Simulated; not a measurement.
Run report: Al$_{4}$Cu$_{2}$H, geometry relaxation

Al$_{4}$Cu$_{2}$H (slab, 7 atoms in the cell), computed with DFT PBE, scalar-relativistic, plane waves, PAW, PAW set soft_1, no spin polarisation.

The structure derives from a Materials Project entry. The input holds or restrains some coordinates. Forces given for the steps count only the free coordinates. Figures and captions count atoms from 1; the log counts them from 0 in places.

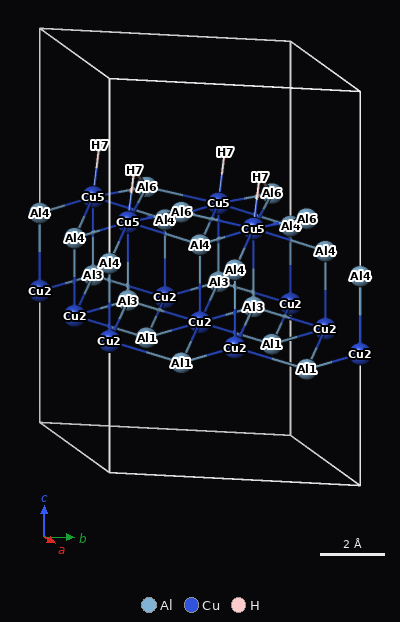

Figure 1. The starting structure (ball-and-stick view of the 2 × 2 repeat of the cell, with the vacuum cut short, seen slightly off an axis; atoms are numbered from 1 in the order of the input). An atom can appear more than once, as a periodic image.

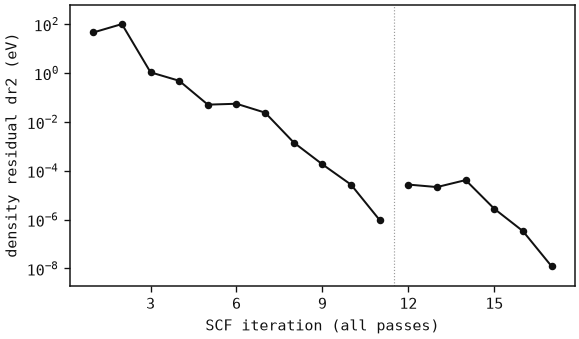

Figure 2. Convergence of the self-consistent field: density residual dr2 against the SCF iteration. The dotted lines part the SCF passes of the relaxation: geometry steps, rejected trials and re-solves on a re-selected basis. The passes take 11 and 6 iterations.

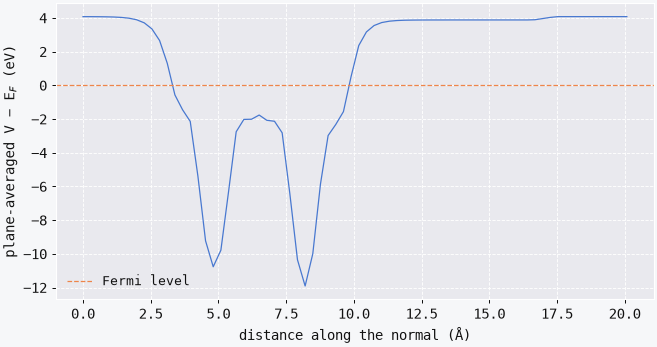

Figure 3. Plane average of the electrostatic potential energy of an electron across the cell, from the Fermi level. The vacuum level lies 3.88 eV above the Fermi level on the upper side and 4.08 eV on the lower.

The input and output of the run follow.

The input
```yaml
crystal:
  lattice:
    - [4.0889418899, 0.0, 0.0]
    - [2.0442840433, 3.5412354524, 0.0]
    - [0.0, 0.0, 20.3610078836]
  atoms:
    - { symbol: Al, position: [0.6667174561, 0.6667174561, 0.1964539291] }
    - { symbol: Cu, position: [6.09473e-05, 6.09473e-05, 0.2374472084] }
    - { symbol: Al, position: [0.3334044385, 0.3334044385, 0.2784404877] }
    - { symbol: Al, position: [5.42489e-05, 5.42489e-05, 0.3605162434] }
    - { symbol: Cu, position: [0.3333908767, 0.3333908767, 0.4027831442] }
    - { symbol: Al, position: [0.6667259434, 0.6667259434, 0.4351949537] }
    - { symbol: H, position: [1.1111703879, 1.4445037212, 0.4768802519] }
basis:
  ecutwfc: 420
kpoints:
  mp_grid: { grid: [9, 9, 1] }
hamiltonian:
  xc: pbe
  pseudopotentials: { kind: paw, paw: { folder: soft_1 } }
scf:
  occupations: { method: gaussian, width: 0.1 }
output:
  forces: true
  eigenvalues: true
relax:
  adjacent_minimum: "off"
  f_tol: 0.025
  max_steps: 16
  constraints: [{ sites: [0, 1, 2, 3, 4, 5] }, { sites: [6], fix: xy }]
efield:
  axis: 3
  dipole_correction: true
  ramp_width: 0.04
```

Launched with:
```bash
dft run input.yaml --threads 1 --pin off --max-ram 3072MiB --backend cpu --events-out ev --progress --plain --runs-dir out
```

The program's output
```
Engine: dft, x86_64-unknown-linux-gnu
Pseudopotentials: kind: paw
Pseudopotential: Al, paw, valence charge 3, recommended cutoff 420 eV (normal), [file]
Pseudopotential: Cu, paw, valence charge 19, recommended cutoff 420 eV (normal), [file]
Pseudopotential: H, paw, valence charge 1, recommended cutoff 420 eV (normal), [file]
Functional definition: PBE
  parameter kappa = 0.804
  parameter beta = 0.06672455060314922
  exchange = pbe_x(kappa = kappa, mu = beta*pi^2/3)
  correlation = pbe_c(beta = beta)
Crystal: 7 atoms, lattice volume = 294.825 Å³
Basis set: ecut = 420 eV, 5757 PW (Γ), exchange–correlation on 60×60×288 points (8 copies of the dense FFT grid, shifted against one another)
Bands: 33, of which v1, the nominal top of the filled ones, is band 26 counted from 1 (25 counted from 0)
Symmetry: 1 space group operations
Space group: P1 (ITA 1), of the structure as read, at distance tolerance 6.7e-5 Å
k-points: 41 of 81 (time reversal used)
Non-local potential: Al, projectors of the file, l = 0: 2, l = 1: 2, l = 2: 1
Non-local potential: Cu, projectors of the file, l = 0: 3, l = 1: 2, l = 2: 3, l = 3: 1
Non-local potential: H, projectors of the file, l = 0: 2, l = 1: 1
PAW form: soft (Blöchl's): semilocal exchange-correlation on the pseudo side does not see the compensation charge
PAW one-centre angular grid: Al, 110 points (default); XC on 64 Gauss nodes
PAW one-centre angular grid: Cu, 590 points (default); XC on 64 Gauss nodes
PAW one-centre angular grid: H, 110 points (default); XC on 64 Gauss nodes
Initial density: superposition of atomic densities (neutral atoms: chi_scale 0, normalization atom)
Initial wavefunctions: pseudopotential atomic-orbital guess
Functional: x = pbe(κ = 0.804, μ = 0.2195149727645171), c = pbe(β = 0.06672455060314922)
SCF iter   1: F=—  HF=-15420.446525 eV  |F-HF|=—  |Δ(HF+E_count)|=         —  Δρ=1.50e-1  dr2=4.57e1  ethr=3.10e-3  p=0.000 e·Å  D=2.31e-6 V/Å  ΔV_dip=-0.00 eV  dr2_dipole=5.26e-2  V_vac-E_F(+/−)=5.79/5.79 eV  ⟨swp⟩=11.4  Hψ=8053  notcnv=0
efield: sawtooth ramp at fractional position 0.8167 (placed from the atoms, in the widest stretch of the axis that holds none; the zero of the levels goes with the place), width 0.0400; the density the first Hamiltonian is built on has a dipole p = 0.000 e·Å; the dipole correction subtracts the counter field D = 2.31e-6 V/Å, which shifts the + side's vacuum level by -0.00 eV against the − side's; the planar-averaged density in the ramp window peaks in size at 6.6e-6 e/Å³
preconditioner: auto → LDOS  [metal: Δε(μ)=0.082 eV  Ē_g=6.220 eV  σ=0.100 eV  W_gap=0.43  n_scr=54 (ndim 8)  ℏωp=12.8 eV  f_vac=0.559  D(μ)=1.39/eV (n_scr^D=4)  β→1.0]
SCF iter   2: F=—  HF=-15451.954156 eV  |F-HF|=—  |Δ(HF+E_count)|=    3.15e1  Δρ=2.44e-1  dr2=1.01e2  ethr=3.10e-3  p=0.006 e·Å  D=3.66e-3 V/Å  ΔV_dip=-0.07 eV  dr2_dipole=8.65e-5  V_vac-E_F(+/−)=2.75/2.83 eV  ⟨swp⟩=4.3  Hψ=4252  notcnv=0  defer=83  recentre
SCF iter   3: F=—  HF=-15415.412158 eV  |F-HF|=—  |Δ(HF+E_count)|=    3.65e1  Δρ=1.27e-2  dr2=1.07e0  ethr=3.10e-3  p=0.014 e·Å  D=8.78e-3 V/Å  ΔV_dip=-0.18 eV  dr2_dipole=1.85e-2  V_vac-E_F(+/−)=4.86/5.04 eV  ⟨swp⟩=4.0  Hψ=4851  notcnv=0  defer=82
SCF iter   4: F=—  HF=-15415.284832 eV  |F-HF|=—  |Δ(HF+E_count)|=   1.27e-1  Δρ=1.35e-2  dr2=4.82e-1  ethr=2.10e-3  p=-0.008 e·Å  D=-5.03e-3 V/Å  ΔV_dip=0.10 eV  dr2_dipole=3.85e-3  V_vac-E_F(+/−)=4.41/4.30 eV  ⟨swp⟩=2.0  Hψ=1883  notcnv=0  defer=92
SCF iter   5: F=—  HF=-15415.228357 eV  |F-HF|=—  |Δ(HF+E_count)|=   5.65e-2  Δρ=4.19e-3  dr2=5.08e-2  ethr=9.45e-4  p=0.017 e·Å  D=1.07e-2 V/Å  ΔV_dip=-0.22 eV  dr2_dipole=2.40e-3  V_vac-E_F(+/−)=3.98/4.20 eV  ⟨swp⟩=2.5  Hψ=2297  notcnv=0  defer=92
SCF iter   6: F=—  HF=-15415.229594 eV  |F-HF|=—  |Δ(HF+E_count)|=   1.24e-3  Δρ=5.01e-3  dr2=5.53e-2  ethr=9.96e-5  p=0.012 e·Å  D=7.27e-3 V/Å  ΔV_dip=-0.15 eV  dr2_dipole=2.22e-3  V_vac-E_F(+/−)=3.90/4.04 eV  ⟨swp⟩=2.0  Hψ=2344  notcnv=0  defer=92
SCF iter   7: F=—  HF=-15415.225757 eV  |F-HF|=—  |Δ(HF+E_count)|=   3.84e-3  Δρ=3.15e-3  dr2=2.39e-2  ethr=9.96e-5  p=0.012 e·Å  D=7.20e-3 V/Å  ΔV_dip=-0.15 eV  dr2_dipole=9.71e-4  V_vac-E_F(+/−)=3.89/4.04 eV  ⟨swp⟩=1.0  Hψ=1663  notcnv=0  defer=92
SCF iter   8: F=—  HF=-15415.223147 eV  |F-HF|=—  |Δ(HF+E_count)|=   2.61e-3  Δρ=7.67e-4  dr2=1.43e-3  ethr=4.68e-5  p=0.014 e·Å  D=8.64e-3 V/Å  ΔV_dip=-0.18 eV  dr2_dipole=4.80e-5  V_vac-E_F(+/−)=3.90/4.07 eV  ⟨swp⟩=1.5  Hψ=1468  notcnv=0  defer=92
SCF iter   9: F=—  HF=-15415.223110 eV  |F-HF|=—  |Δ(HF+E_count)|=   3.70e-5  Δρ=2.98e-4  dr2=1.83e-4  ethr=2.80e-6  p=0.015 e·Å  D=9.21e-3 V/Å  ΔV_dip=-0.19 eV  dr2_dipole=3.77e-11  V_vac-E_F(+/−)=3.89/4.08 eV  ⟨swp⟩=2.0  Hψ=1878  notcnv=0  defer=92
SCF iter  10: F=—  HF=-15415.223101 eV  |F-HF|=—  |Δ(HF+E_count)|=   9.16e-6  Δρ=1.05e-4  dr2=2.69e-5  ethr=3.59e-7  p=0.015 e·Å  D=9.31e-3 V/Å  ΔV_dip=-0.19 eV  dr2_dipole=1.65e-7  V_vac-E_F(+/−)=3.89/4.08 eV  ⟨swp⟩=2.3  Hψ=1829  notcnv=0  defer=92
SCF iter  11: F=-15415.223099 eV  HF=-15415.223100 eV  |F-HF|=7.03e-7  |Δ(HF+E_count)|=   1.51e-6  Δρ=1.89e-5  dr2=9.53e-7  ethr=3.06e-8  p=0.015 e·Å  D=9.42e-3 V/Å  ΔV_dip=-0.19 eV  dr2_dipole=3.17e-9  V_vac-E_F(+/−)=3.89/4.08 eV  ⟨swp⟩=15.6  Hψ=7028  notcnv=0
SCF 1 converged in 11 iterations: F = -15415.223099 eV  dr2 = 9.53e-7
  greatest PAW one-centre occupation: 0.999 electrons in one spin orbital (limit 2), on the Cu atom at site 1 (counted from 0), in its partial waves of l = 0
relax step   1: F+E_penalty+E_count = -15415.22309883 eV  Δ(F+E_penalty+E_count) = +0.000e0 eV  max|allowed force component| = 3.731e-2 eV/Å  Δτ_max = 0.0000 Å  (11 SCF iters, dr2 threshold 1.56e-5 eV, accepted)
Initial density: handed on by an earlier stage of this run
Initial wavefunctions: those handed on with the density
iter 1 solved again at ethr=5.22e-8 eV; its pass at ethr=3.10e-3 eV (dr2=2.66e-5 eV) is discarded
SCF iter   1: F=—  HF=-15415.223230 eV  |F-HF|=—  |Δ(HF+E_count)|=         —  Δρ=1.00e-4  dr2=2.72e-5  ethr=5.22e-8  p=0.015 e·Å  D=9.42e-3 V/Å  ΔV_dip=-0.19 eV  dr2_dipole=4.16e-6  V_vac-E_F(+/−)=3.89/4.08 eV  ⟨swp⟩=2.0  Hψ=3990  notcnv=0
efield: sawtooth ramp at fractional position 0.8167 (handed on by an earlier solve), width 0.0400; the density the first Hamiltonian is built on has a dipole p = 0.015 e·Å; the dipole correction subtracts the counter field D = 9.42e-3 V/Å, which shifts the + side's vacuum level by -0.19 eV against the − side's; the planar-averaged density in the ramp window peaks in size at 6.8e-6 e/Å³
preconditioner: auto → LDOS  [insulator: Δε(μ)=0.128 eV  Ē_g=6.870 eV  σ=0.100 eV  W_gap=0.63  n_scr=54 (ndim 8)  ℏωp=12.8 eV  f_vac=0.577  D(μ)=1.36/eV (n_scr^D=4)  ε∞_Penn≈4.5  β→1.0]
SCF iter   2: F=—  HF=-15415.223211 eV  |F-HF|=—  |Δ(HF+E_count)|=   1.93e-5  Δρ=9.90e-5  dr2=2.15e-5  ethr=5.22e-8  p=0.016 e·Å  D=9.77e-3 V/Å  ΔV_dip=-0.20 eV  dr2_dipole=2.11e-7  V_vac-E_F(+/−)=3.88/4.08 eV  ⟨swp⟩=2.0  Hψ=1978  notcnv=0
SCF iter   3: F=—  HF=-15415.223213 eV  |F-HF|=—  |Δ(HF+E_count)|=   2.27e-6  Δρ=1.47e-4  dr2=4.15e-5  ethr=4.21e-8  p=0.016 e·Å  D=9.70e-3 V/Å  ΔV_dip=-0.20 eV  dr2_dipole=6.02e-7  V_vac-E_F(+/−)=3.88/4.08 eV  ⟨swp⟩=2.0  Hψ=2223  notcnv=0
SCF iter   4: F=—  HF=-15415.223207 eV  |F-HF|=—  |Δ(HF+E_count)|=   5.58e-6  Δρ=3.64e-5  dr2=2.78e-6  ethr=4.21e-8  p=0.016 e·Å  D=9.70e-3 V/Å  ΔV_dip=-0.20 eV  dr2_dipole=7.05e-8  V_vac-E_F(+/−)=3.88/4.08 eV  ⟨swp⟩=2.3  Hψ=1879  notcnv=0
SCF iter   5: F=—  HF=-15415.223207 eV  |F-HF|=—  |Δ(HF+E_count)|=   2.26e-7  Δρ=1.32e-5  dr2=3.38e-7  ethr=5.45e-9  p=0.016 e·Å  D=9.71e-3 V/Å  ΔV_dip=-0.20 eV  dr2_dipole=4.75e-10  V_vac-E_F(+/−)=3.88/4.08 eV  ⟨swp⟩=2.4  Hψ=1964  notcnv=0
SCF iter   6: F=-15415.223207 eV  HF=-15415.223207 eV  |F-HF|=5.10e-8  |Δ(HF+E_count)|=   1.88e-8  Δρ=1.99e-6  dr2=1.23e-8  ethr=1.96e-10  p=0.016 e·Å  D=9.72e-3 V/Å  ΔV_dip=-0.20 eV  dr2_dipole=9.48e-13  V_vac-E_F(+/−)=3.88/4.08 eV  ⟨swp⟩=7.7  Hψ=6421  notcnv=0
SCF 2 converged in 6 iterations: F = -15415.223207 eV  dr2 = 1.23e-8
relax step   2: F+E_penalty+E_count = -15415.22320708 eV  Δ(F+E_penalty+E_count) = -1.082e-4 eV  max|allowed force component| = 1.664e-2 eV/Å  Δτ_max = 0.0040 Å  (6 SCF iters, accepted)
SCF converged after 6 iterations
Free energy (F): -15415.223207 eV
Harris-Foulkes:  -15415.223207 eV  (|F-HF|=5.10e-8)
Internal energy: -15415.216412 eV  (E = F + TS)
E sigma→0 (E₀):  -15415.219810 eV
Entropy (-TS):   -0.006795 eV (-0.971 meV/atom)
Fermi energy:    0.403185 eV
Dipole field:    D = 0.009714 V/Å  (p = 0.015827 e·Å, saw-weighted, corrected)
Work function:   Φ+ = 3.8825 eV   Φ− = 4.0803 eV
Levels:          The Fermi level and band energies are counted from a zero that moves with the ramp; work functions are not
--- Per-component energies (eV) ---
  E_band       = -1429.310561
  E_kinetic    = 625.369144
  E_local      = -39257.210127  (includes V_loc(G=0)·N_el)
  E_nonlocal   = 1802.364021
  E_hartree    = 18591.038345
  E_xc         = -296.455506
  E_vxc        = -304.658452  (∫ρ·V_xc dr)
  E_paw        = -5496.780212  (= ΣΔE_a)
  E_vpaw       = -1477.393415  (= ΣTr[D̂ρ^β])
  E_aug_tail   = 0.001181  (compensation charges beyond the density's cutoff)
  E_efield     = 0.000077  (sawtooth field / dipole correction)
  E_vefield    = 0.141998  (∫n·V_field dr)
  E_ewald      = 8616.456664
  E_smearing   = -0.006795  (= −TS)
  E_closure    = -0.000000  (closes the sum)
  Σ components = -15415.223207   (vs F -15415.223207, Δ=0.00e0)
--- Forces (eV/Å), atoms counted from 1 ---
  atom   1  Al    -0.01739360     0.01036557     0.52835610
  atom   2  Cu    -0.05717953     0.03297794    -0.26117479
  atom   3  Al    -0.07233334     0.04136866    -0.13386772
  atom   4  Al    -0.10226004     0.05915012    -0.35185611
  atom   5  Cu     0.05926338    -0.03428904     0.57630224
  atom   6  Al     0.18873788    -0.10893173    -0.34109758
  atom   7  H      0.00119493    -0.00065835    -0.01663752
  max |Σ_I F_I| component: 2.97e-5 eV/Å
--- Band table (eV; the first three rows and the last of 41) ---
  k-point 0: bands = ["-113.5566", "-113.1114", "-70.9342", "-70.9062", "-70.8676", "-70.4857", "-70.4770", "-70.4192", "-9.4295", "-7.9773", "-5.4776", "-4.5211", "-4.1541", "-4.1075", "-3.7606", "-3.7460", "-3.6001", "-3.5623", "-3.1894", "-3.1822", "-3.1735", "-1.6343", "0.8448", "1.5328", "1.7033", "2.2171", "2.6357", "3.4753", "3.6523", "3.6990", "3.7548", "3.8965", "4.0192"]
  k-point 1: bands = ["-113.5566", "-113.1114", "-70.9342", "-70.9062", "-70.8676", "-70.4857", "-70.4770", "-70.4192", "-9.2873", "-7.8387", "-5.4254", "-4.4938", "-4.1836", "-4.0780", "-3.8057", "-3.7223", "-3.6130", "-3.5420", "-3.2641", "-3.1829", "-3.0808", "-1.5637", "0.0574", "0.6337", "1.3522", "1.8850", "2.1053", "2.6057", "3.4063", "3.8053", "3.9515", "4.2784", "4.5335"]
  k-point 2: bands = ["-113.5566", "-113.1114", "-70.9342", "-70.9063", "-70.8676", "-70.4857", "-70.4770", "-70.4192", "-8.8660", "-7.4330", "-5.3103", "-4.4371", "-4.2753", "-4.0056", "-3.9060", "-3.6886", "-3.6013", "-3.5050", "-3.3306", "-3.1862", "-2.9707", "-1.6101", "-1.4447", "-0.2210", "-0.0022", "1.1948", "1.8109", "1.9374", "2.9031", "3.7984", "4.1817", "4.4261", "4.8698"]
  k-point 40: bands = ["-113.5566", "-113.1114", "-70.9342", "-70.9063", "-70.8676", "-70.4857", "-70.4771", "-70.4192", "-6.8934", "-6.1886", "-5.7658", "-5.0281", "-4.7388", "-3.8758", "-3.7978", "-3.6857", "-3.6739", "-3.5048", "-3.3904", "-3.2809", "-3.2180", "-3.1440", "-1.9639", "-1.8761", "-0.6661", "-0.4925", "0.5085", "1.6010", "2.4235", "3.5223", "3.9565", "4.5304", "5.2494"]
--- Relaxed structure (2 steps of the walk, 2 accepted, 0 SCFs on fresh bases) ---
  F+E_penalty+E_count = -15415.22320708 eV   max|allowed force component| = 1.664e-2 eV/Å
  atoms:
    - { symbol: Al, position: [0.6667174560999998, 0.6667174561, 0.1964539291] }
    - { symbol: Cu, position: [6.094729999999999e-5, 6.094729999999999e-5, 0.2374472084] }
    - { symbol: Al, position: [0.33340443849999996, 0.3334044385, 0.2784404877] }
    - { symbol: Al, position: [5.4248899999999995e-5, 5.42489e-5, 0.3605162434] }
    - { symbol: Cu, position: [0.3333908767, 0.3333908767, 0.4027831442] }
    - { symbol: Al, position: [0.6667259433999999, 0.6667259434, 0.43519495369999994] }
    - { symbol: H, position: [1.1111703879, 1.4445037212, 0.47668437168849115] }
```

Trajectory as extended XYZ (Å, eV, eV/Å), 2 frames, from step=1 to step=2
```
7
Lattice="4.0889 0.0000 0.0000 2.0443 3.5412 0.0000 0.0000 0.0000 20.3610" Properties=species:S:1:pos:R:3:forces:R:3 step=1 energy=-15415.22310
Al    4.0891    2.3610    4.0000   -0.0176   0.0105   0.5293
Cu    0.0004    0.0002    4.8347   -0.0571   0.0330  -0.2608
Al    2.0448    1.1807    5.6693   -0.0721   0.0413  -0.1340
Al    0.0003    0.0002    7.3405   -0.1019   0.0590  -0.3496
Cu    2.0448    1.1806    8.2011    0.0540  -0.0313   0.5873
Al    4.0892    2.3610    8.8610    0.1964  -0.1134  -0.3351
H     7.4965    5.1153    9.7098   -0.0016   0.0009  -0.0373
7
Lattice="4.0889 0.0000 0.0000 2.0443 3.5412 0.0000 0.0000 0.0000 20.3610" Properties=species:S:1:pos:R:3:forces:R:3 step=2 energy=-15415.22321
Al    4.0891    2.3610    4.0000   -0.0174   0.0104   0.5284
Cu    0.0004    0.0002    4.8347   -0.0572   0.0330  -0.2612
Al    2.0448    1.1807    5.6693   -0.0723   0.0414  -0.1339
Al    0.0003    0.0002    7.3405   -0.1023   0.0592  -0.3519
Cu    2.0448    1.1806    8.2011    0.0593  -0.0343   0.5763
Al    4.0892    2.3610    8.8610    0.1887  -0.1089  -0.3411
H     7.4965    5.1153    9.7058    0.0012  -0.0007  -0.0166
```

Summary

- outcome: converged under the restraints of the input
- electrons treated: 51
- free energy: −15415.2232 eV
- work function, top face: 3.88 eV
- work function, bottom face: 4.08 eV
- Fermi energy: 0.403 eV
- gap on the k-point mesh: none (metallic)
- final volume: 294.83 Å³
- work function (upper face): 3.88 eV
- largest force (length of the vector) at the end, held atoms and coordinates included: 0.580 eV/Å
- hardware: 1 thread of Intel Xeon (Granite Rapids), 32 GiB of memory available, shared host
- wall time: 43 s
- peak memory: 0.7 GiB
